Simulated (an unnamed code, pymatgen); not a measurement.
# Which functional gets the lattice constants of GaCo right?

GaCo (space group Pm3̄m, No. 221); a = 2.878 Å, as measured (Monatshefte fuer Chemie und verwandte Teile anderer Wissenschaften 123, 509 (1992)). The cell and the atoms were relaxed at zero pressure with seven functionals in the unnamed code.

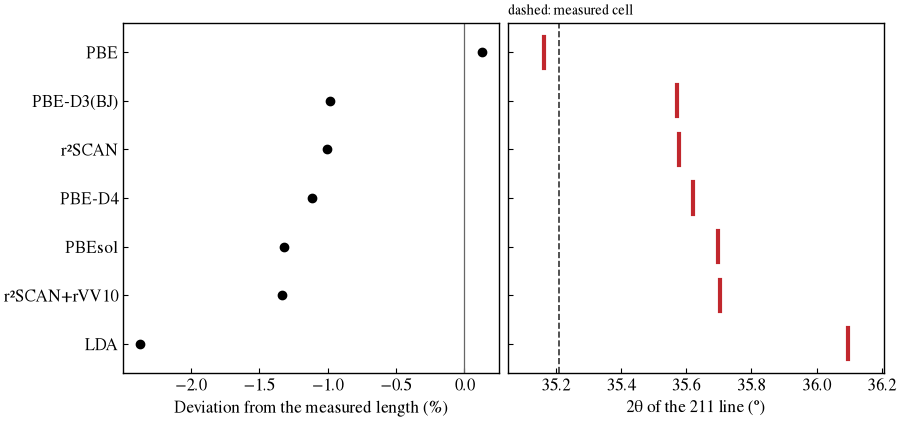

The volume deviates by −6.9 % with LDA, the smallest cell, to +0.4 % with PBE, the largest. LDA, PBEsol and PBE follow in their usual order: LDA binds most strongly, PBE least. The dispersion correction in PBE-D4 makes the cell's volume 3.7 % smaller than with PBE alone. Only with r²SCAN+rVV10 and r²SCAN does a magnetic moment remain. The spins were started parallel; another magnetic order, which wasn't tried, would change the cell. In a powder pattern that matters: with Mo Kα radiation (0.7107 Å) the (211) line stands at 35.21° for the measured cell and between 35.16° and 36.09° for the computed ones, a smaller cell giving the larger angle. The computed cells leave out thermal expansion and zero-point motion, which usually make a real cell slightly larger; the temperature of the measurement isn't recorded.

```
  functional  a (Å)  volume (%)
    measured  2.878            
         LDA  2.810        −6.9
r²SCAN+rVV10  2.840        −4.0
      PBEsol  2.840        −3.9
      PBE-D4  2.846        −3.3
      r²SCAN  2.849        −3.0
  PBE-D3(BJ)  2.850        −2.9
         PBE  2.882        +0.4
```

Measured cost of the runs behind these results (GaCo), all on 4 threads of Arm Neoverse V2, shared host:

| program | run | level | atoms | k-mesh | cutoff | wall time |
| --- | --- | --- | --- | --- | --- | --- |
| pymatgen | X-ray powder pattern | – | – | – | – | 1.4 s |
| unnamed code | cell relaxation | PBE, spin-polarised | 2 | 11×11×11 | 420 eV | 6 s |
| unnamed code | cell relaxation | LDA, spin-polarised | 2 | 11×11×11 | 420 eV | 7.3 s |
| unnamed code | cell relaxation | PBEsol, spin-polarised | 2 | 11×11×11 | 420 eV | 5.2 s |
| unnamed code | cell relaxation | PBE-D3(BJ), spin-polarised | 2 | 11×11×11 | 420 eV | 5.6 s |
| unnamed code | cell relaxation | PBE-D4, spin-polarised | 2 | 11×11×11 | 420 eV | 5.9 s |
| unnamed code | cell relaxation | r2SCAN, spin-polarised | 2 | 11×11×11 | 500 eV | 17 s |
| unnamed code | cell relaxation | r2SCAN+rVV10, spin-polarised | 2 | 11×11×11 | 500 eV | 22 s |
